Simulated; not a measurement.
C2H3Si (charge +1): single-point calculation

System: C2H3Si, charge +1.
Method: RKS PBE-D4/def2-TZVPP.

The geometry comes from this level: PBE0-D4/def2-TZVP.

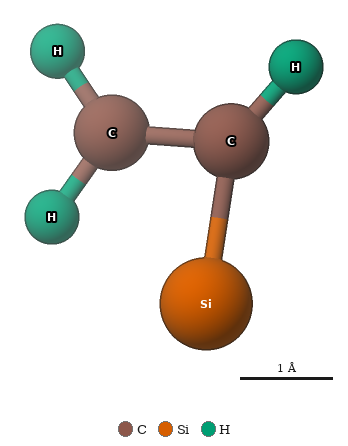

*The structure (ball-and-stick view, seen at a tilt).*

## Input file
```yaml
crystal:
  periodic: [false, false, false]
  atoms:
    - {symbol: C, position_ang: [0.158699, 0.418269, 0.060928]}
    - {symbol: C, position_ang: [-0.248260, -0.692142, -0.570230]}
    - {symbol: Si, position_ang: [-0.564371, -1.364799, 1.059983]}
    - {symbol: H, position_ang: [-0.275730, -0.858557, -1.637371]}
    - {symbol: H, position_ang: [0.533559, 1.351485, -0.358964]}
    - {symbol: H, position_ang: [0.146279, 0.486951, 1.188052]}
basis:
  gaussian: {orbitals: def2-TZVPP}
total_charge: 1
hamiltonian: {xc: pbe, dispersion: d4}
```

Run on 2 threads of Arm Neoverse V1, 23 GiB of memory available, shared host.

Command:
```bash
dft run in.yaml --threads 2 --pin off --events-out ev --progress --plain --max-ram 4352MiB
```

## The program's output
```
Functional definition: PBE
  name "PBE"
  cite "Perdew, Burke & Ernzerhof, Phys. Rev. Lett. 77, 3865 (1996) doi:10.1103/PhysRevLett.77.3865"
  parent pbe
  parameter kappa = 0.804
  parameter beta = 0.06672455060314922
  exchange = pbe_x(kappa = kappa, mu = beta*pi^2/3)
  correlation = pbe_c(beta = beta)
825 factors; their error is unknown
mean field evaluation 1: about -9913.3101 eV, gradient 1.4e2 eV
mean field evaluation 2: about -9386.0253 eV, gradient 3.2e2 eV
mean field evaluation 4: about -9983.2788 eV, gradient 2.0e1 eV
mean field evaluation 8: about -9984.5852 eV, gradient 1.5e-1 eV
mean field evaluation 16: about -9984.5588 eV, gradient 3.6e-4 eV
mean field -9984.55884299 eV, -366.9257697027 hartree, gradient 1.1e-5 eV, S^2 0.000000; 0 other end points of the search recorded, 0 dependent functions left out
reference -9984.55887674 eV, -366.9257709429 hartree; 14, 14 occupied and 132, 132 virtual orbitals, 825 factors
Total energy: -9984.64500501 eV, -366.9289360988 hartree
```

## Summary

| quantity | value |
| --- | --- |
| outcome | converged |
| total energy | −9984.6450 eV |
| mean-field energy | −9984.5589 eV |
| dispersion energy | −0.0861 eV |
| SCF solution under orbital rotations | stable |
| wall time | 1.7 s (CPU time 2.9 s) |
| peak memory | 0.14 GiB |
